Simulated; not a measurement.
**FH3O4W: one molecule under many settings**

How do the results and run time of FH3O4W respond when the settings are drawn wide?

Method: the settings change from run to run; program: unnamed code, Gaussian basis.

### 1 The molecule

An earlier PBE0-D4 in a triple-zeta def2 set relaxation fixed the geometry. W takes a core potential in def2 sets; no spin-orbit term is included.

SMILES `[O]=[W]([OH])([OH])([OH])[F]`, 9 atoms, charge 0, spin multiplicity 1.

Atoms are counted from 1 here; the program's logs count them from 0.

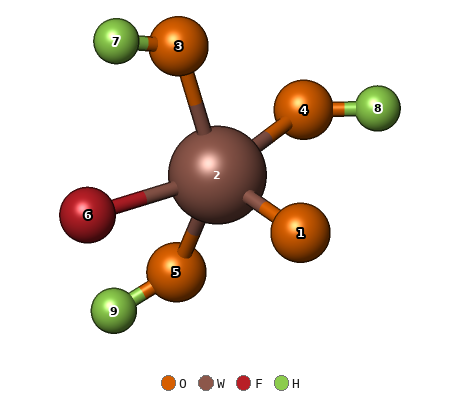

The geometry (oxygen orange, tungsten brown, fluorine red, hydrogen green); atoms are numbered from 1 in the order of the file.

### 2 PBE0-DH/x2c-TZVPPall

Set apart from the defaults: charge +1, multiplicity 2.

in.yaml reads:

```yaml
crystal:
  periodic: [false, false, false]
  atoms:
    - {symbol: O, position_ang: [0.192927, -0.699561, 1.743200]}
    - {symbol: W, position_ang: [0.032451, -0.073172, 0.186359]}
    - {symbol: O, position_ang: [1.624804, -0.425159, -0.772810]}
    - {symbol: O, position_ang: [-0.856209, -1.428470, -0.739094]}
    - {symbol: O, position_ang: [-1.513375, 1.016181, 0.130382]}
    - {symbol: F, position_ang: [0.879399, 1.639191, 0.396142]}
    - {symbol: H, position_ang: [2.313469, 0.243738, -0.808859]}
    - {symbol: H, position_ang: [-1.154432, -2.282415, -0.420553]}
    - {symbol: H, position_ang: [-1.430533, 1.963366, 0.268033]}
basis:
  gaussian: {orbitals: x2c-TZVPPall}
total_charge: 1
magnetization: {spin_polarized: true, initial_magnetization: 1}
hamiltonian: {xc: {name: PBE0-DH}}
```

On the command line:

```
> dft run in.yaml --threads 4 --pin off --events-out ev --progress --plain --max-ram 11315MiB
```

What it wrote:

```text
Functional definition: PBE0-DH
  name "PBE0-DH"
  cite "Brémond & Adamo, J. Chem. Phys. 135, 024106 (2011) doi:10.1063/1.3604569"
  cite "Perdew, Burke & Ernzerhof, Phys. Rev. Lett. 77, 3865 (1996) doi:10.1103/PhysRevLett.77.3865"
  parameter a = 1/2
  parameter c = 1/8
  exchange = (1 - a)*pbe_x + a*exact_x
  correlation = (1 - c)*pbe_c + c*(mp2_os + mp2_ss)
2087 factors; integrals over basis functions are off by at most 1.0e-3 eV
mean field evaluation 1: about -450242.4471 eV, gradient 8.0e1 eV
mean field evaluation 2: about -450242.5832 eV, gradient 8.0e1 eV
mean field evaluation 4: about -450259.8996 eV, gradient 2.4e1 eV
mean field evaluation 8: about -450261.5497 eV, gradient 7.6e-1 eV
mean field evaluation 16: about -450261.5941 eV, gradient 1.2e-1 eV
mean field evaluation 32: about -450261.5949 eV, gradient 1.6e-3 eV
mean field evaluation 64: about -450261.5905 eV, gradient 5.9e-1 eV
mean field evaluation 96: about -450261.5167 eV, gradient 3.4e0 eV
mean field evaluation 128: about -450255.6291 eV, gradient 6.8e0 eV
mean field -450261.59629814 eV, -16546.8084656852 hartree, gradient 3.2e-6 eV, S^2 0.825759; 6 other end points of the search recorded, 0 dependent functions left out
28 core orbitals not correlated: weight in the atoms' cores, before any rotation towards them, 1.000 or more for the frozen orbitals, at most 0.000 for the correlated occupied ones
reference -450261.59632992 eV, -16546.8084668529 hartree; 31, 30 occupied and 235, 236 virtual orbitals, 2087 factors
second order -62.92434093 eV of doubles, -0.00000000 eV of singles
Total energy: -450269.46187254 eV, -16547.0975202126 hartree
Relativity: scalar
```

Wall time 2 min (4 threads of Intel Xeon Platinum 8488C, shared host); peak memory 2 GiB.

⟨S²⟩ 0.826.

### 3 wB97X-V/def2-TZVPD

Set apart from the defaults: atoms shaken by 0.08 Å, high accuracy.

in.yaml reads:

```yaml
crystal:
  periodic: [false, false, false]
  atoms:
    - {symbol: O, position_ang: [0.356038, -0.791693, 1.809325]}
    - {symbol: W, position_ang: [-0.089110, -0.060295, 0.154206]}
    - {symbol: O, position_ang: [1.716371, -0.352031, -0.873792]}
    - {symbol: O, position_ang: [-0.927679, -1.404118, -0.724994]}
    - {symbol: O, position_ang: [-1.459907, 0.927857, 0.150351]}
    - {symbol: F, position_ang: [0.947897, 1.595220, 0.357395]}
    - {symbol: H, position_ang: [2.359201, 0.383398, -0.863380]}
    - {symbol: H, position_ang: [-1.134885, -2.226761, -0.336526]}
    - {symbol: H, position_ang: [-1.524243, 1.957588, 0.289804]}
basis:
  gaussian: {orbitals: def2-TZVPD}
hamiltonian: {xc: {name: wB97X-V}}
accuracy: high
output: {forces: true}
```

The command is unchanged.

What it wrote, cut to the lines that bear on the results:

```text
Functional definition: wB97X-V
  name "wB97X-V"
  cite "Mardirossian & Head-Gordon, Phys. Chem. Chem. Phys. 16, 9904 (2014) doi:10.1039/C3CP54374A"
  cite "Becke, J. Chem. Phys. 107, 8554 (1997) doi:10.1063/1.475007"
  cite "Vydrov & Van Voorhis, J. Chem. Phys. 133, 244103 (2010) doi:10.1063/1.3521275"
[...]
      + integral(e_c_pw_opposite_spin*poly(b97_u_opposite, cos0, cos1)) + vv10(b, c)
4470 factors; integrals over basis functions are off by at most 6.9e-9 eV
665 factors; integrals over basis functions are off by at most 2.0e-9 eV
[...]
mean field -12783.78045331 eV, -469.7952665015 hartree, gradient 3.7e-8 eV, S^2 0.000000; 0 other end points of the search recorded, 0 dependent functions left out
[...]
reference -12783.78045301 eV, -469.7952664907 hartree; 29, 29 occupied and 241, 241 virtual orbitals, 4470 factors
Total energy: -12783.78045301 eV, -469.7952664907 hartree
Atom 0 at     0.356038    -0.791693     1.809325 Å, force    -2.624517     2.790268    -5.990304 eV/Å
Atom 1 at    -0.089110    -0.060295     0.154206 Å, force    14.429040    -6.155859     5.747805 eV/Å
Atom 2 at     1.716371    -0.352031    -0.873792 Å, force    -2.606868     0.110222     0.704006 eV/Å
Atom 3 at    -0.927679    -1.404118    -0.724994 Å, force    -0.392751     0.127711    -1.500125 eV/Å
Atom 4 at    -1.459907     0.927857     0.150351 Å, force    -6.570101     8.199949     0.696912 eV/Å
Atom 5 at     0.947897     1.595220     0.357395 Å, force    -1.189320     0.024583     0.023537 eV/Å
Atom 6 at     2.359201     0.383398    -0.863380 Å, force    -0.817024    -0.402707     0.204278 eV/Å
Atom 7 at    -1.134885    -2.226761    -0.336526 Å, force    -0.302120    -1.752836     0.478629 eV/Å
Atom 8 at    -1.524243     1.957588     0.289804 Å, force     0.073661    -2.941330    -0.364738 eV/Å
Dipole moment:    -0.871464     0.267883    -0.293845 e Å
```

It took 50 s on 4 threads of Intel Xeon Platinum 8488C, shared host; peak memory 2.9 GiB.

Largest force 16.707 eV/Å, dipole 4.60 D.

### 4 B2PLYP/def2-mTZVPP

This run has density fitting with def2-universal-jkfit.

in.yaml reads:

```yaml
crystal:
  periodic: [false, false, false]
  atoms:
    - {symbol: O, position_ang: [0.192927, -0.699561, 1.743200]}
    - {symbol: W, position_ang: [0.032451, -0.073172, 0.186359]}
    - {symbol: O, position_ang: [1.624804, -0.425159, -0.772810]}
    - {symbol: O, position_ang: [-0.856209, -1.428470, -0.739094]}
    - {symbol: O, position_ang: [-1.513375, 1.016181, 0.130382]}
    - {symbol: F, position_ang: [0.879399, 1.639191, 0.396142]}
    - {symbol: H, position_ang: [2.313469, 0.243738, -0.808859]}
    - {symbol: H, position_ang: [-1.154432, -2.282415, -0.420553]}
    - {symbol: H, position_ang: [-1.430533, 1.963366, 0.268033]}
basis:
  gaussian: {orbitals: def2-mTZVPP, fitting: {mean_field: def2-universal-jkfit}}
hamiltonian: {xc: {name: B2PLYP}}
output: {forces: true}
```

Same command.

What it wrote, cut to the lines that bear on the results:

```text
Functional definition: B2PLYP
  name "B2PLYP"
  cite "Grimme, J. Chem. Phys. 124, 034108 (2006) doi:10.1063/1.2148954"
  cite "Becke, Phys. Rev. A 38, 3098 (1988) doi:10.1103/PhysRevA.38.3098"
  cite "Lee, Yang & Parr, Phys. Rev. B 37, 785 (1988) doi:10.1103/PhysRevB.37.785"
[...]
666 factors; integrals over basis functions are off by at most 1.6e0 eV
[...]
mean field -12764.32566578 eV, -469.0803162466 hartree, gradient 7.4e-7 eV, S^2 0.000000; 0 other end points of the search recorded, 0 dependent functions left out
5 core orbitals not correlated: weight in the atoms' cores, before any rotation towards them, 1.000 or more for the frozen orbitals, at most 0.000 for the correlated occupied ones
reference -12764.32580948 eV, -469.0803215275 hartree; 24, 24 occupied and 142, 142 virtual orbitals, 666 factors
second order -49.36556212 eV of doubles, -0.00000000 eV of singles
[...]
Total energy: -12777.65451125 eV, -469.5701422832 hartree
Atom 0 at     0.192927    -0.699561     1.743200 Å, force     0.200072    -0.705988     1.819813 eV/Å
Atom 1 at     0.032451    -0.073172     0.186359 Å, force    -0.096267     0.415543    -0.991850 eV/Å
Atom 2 at     1.624804    -0.425159    -0.772810 Å, force     0.698254    -0.349913    -0.449277 eV/Å
Atom 3 at    -0.856209    -1.428470    -0.739094 Å, force    -0.435378    -0.585885    -0.577367 eV/Å
Atom 4 at    -1.513375     1.016181     0.130382 Å, force    -0.828789     0.350788    -0.009679 eV/Å
Atom 5 at     0.879399     1.639191     0.396142 Å, force     0.373700     0.726147     0.139349 eV/Å
Atom 6 at     2.313469     0.243738    -0.808859 Å, force     0.163566     0.139868    -0.023797 eV/Å
Atom 7 at    -1.154432    -2.282415    -0.420553 Å, force    -0.074535    -0.206036     0.069576 eV/Å
Atom 8 at    -1.430533     1.963366     0.268033 Å, force    -0.000622     0.215477     0.023232 eV/Å
Dipole moment:    -0.093913    -0.094516    -0.177216 e Å
```

It took 5.5 s on 4 threads of Intel Xeon Platinum 8488C, shared host; peak memory 0.52 GiB.

Largest force 1.962 eV/Å, dipole 1.06 D.

### 5 SPW92/x2c-TZVPPall

Options: charge +1, multiplicity 2, atoms shaken by 0.08 Å, a point charge of -1.00 e beside it.

in.yaml reads:

```yaml
crystal:
  periodic: [false, false, false]
  atoms:
    - {symbol: O, position_ang: [0.164535, -0.530225, 1.701074]}
    - {symbol: W, position_ang: [0.157390, -0.120245, 0.065770]}
    - {symbol: O, position_ang: [1.580594, -0.397398, -0.849934]}
    - {symbol: O, position_ang: [-0.846785, -1.413686, -0.783710]}
    - {symbol: O, position_ang: [-1.527898, 0.858413, 0.167886]}
    - {symbol: F, position_ang: [0.826337, 1.631628, 0.377862]}
    - {symbol: H, position_ang: [2.261674, 0.258607, -0.873360]}
    - {symbol: H, position_ang: [-1.001666, -2.332211, -0.442679]}
    - {symbol: H, position_ang: [-1.493815, 1.896263, 0.232714]}
basis:
  gaussian: {orbitals: x2c-TZVPPall, point_charges: [{charge: -1.00, position_ang: [6.474, 0.485, -0.058]}]}
total_charge: 1
magnetization: {spin_polarized: true, initial_magnetization: 1}
hamiltonian: {xc: {name: SPW92}}
output: {forces: true}
```

Same command.

What it wrote, cut to the lines that bear on the results:

```text
Functional definition: SPW92
  name "SPW92"
  cite "Dirac, Proc. Camb. Phil. Soc. 26, 376 (1930) doi:10.1017/S0305004100016108"
  cite "Slater, Phys. Rev. 81, 385 (1951) doi:10.1103/PhysRev.81.385"
  cite "Perdew & Wang, Phys. Rev. B 45, 13244 (1992) doi:10.1103/PhysRevB.45.13244"
[...]
1728 factors; their error is unknown
[...]
mean field -449953.02724168 eV, -16535.4687620158 hartree, gradient 1.0e-5 eV, S^2 0.755070; 10 other end points of the search recorded, 0 dependent functions left out
[...]
reference -449953.02730377 eV, -16535.4687642974 hartree; 59, 58 occupied and 235, 236 virtual orbitals, 1728 factors
Total energy: -449953.02730377 eV, -16535.4687642974 hartree
Relativity: scalar
Atom 0 at     0.164535    -0.530225     1.701074 Å, force     0.522349    -1.280742     1.690060 eV/Å
Atom 1 at     0.157390    -0.120245     0.065770 Å, force    -4.734449     2.561746     1.480028 eV/Å
Atom 2 at     1.580594    -0.397398    -0.849934 Å, force     3.130132    -1.848303    -1.782527 eV/Å
Atom 3 at    -0.846785    -1.413686    -0.783710 Å, force     0.041598    -0.834144     0.082669 eV/Å
Atom 4 at    -1.527898     0.858413     0.167886 Å, force    -0.156421     2.170050     0.394286 eV/Å
Atom 5 at     0.826337     1.631628     0.377862 Å, force    -0.466466    -0.519763    -0.651994 eV/Å
Atom 6 at     2.261674     0.258607    -0.873360 Å, force     2.423607     1.164099    -0.546999 eV/Å
Atom 7 at    -1.001666    -2.332211    -0.442679 Å, force    -0.244423     0.467028    -0.300370 eV/Å
Atom 8 at    -1.493815     1.896263     0.232714 Å, force    -0.070140    -1.846866    -0.313836 eV/Å
Dipole moment:     0.132282    -0.022521    -0.386084 e Å
```

Wall time 13 s (4 threads of Intel Xeon Platinum 8488C, shared host); peak memory 0.84 GiB.

Largest force 5.583 eV/Å, ⟨S²⟩ 0.755.

(Part 1 of 2 ends here.)
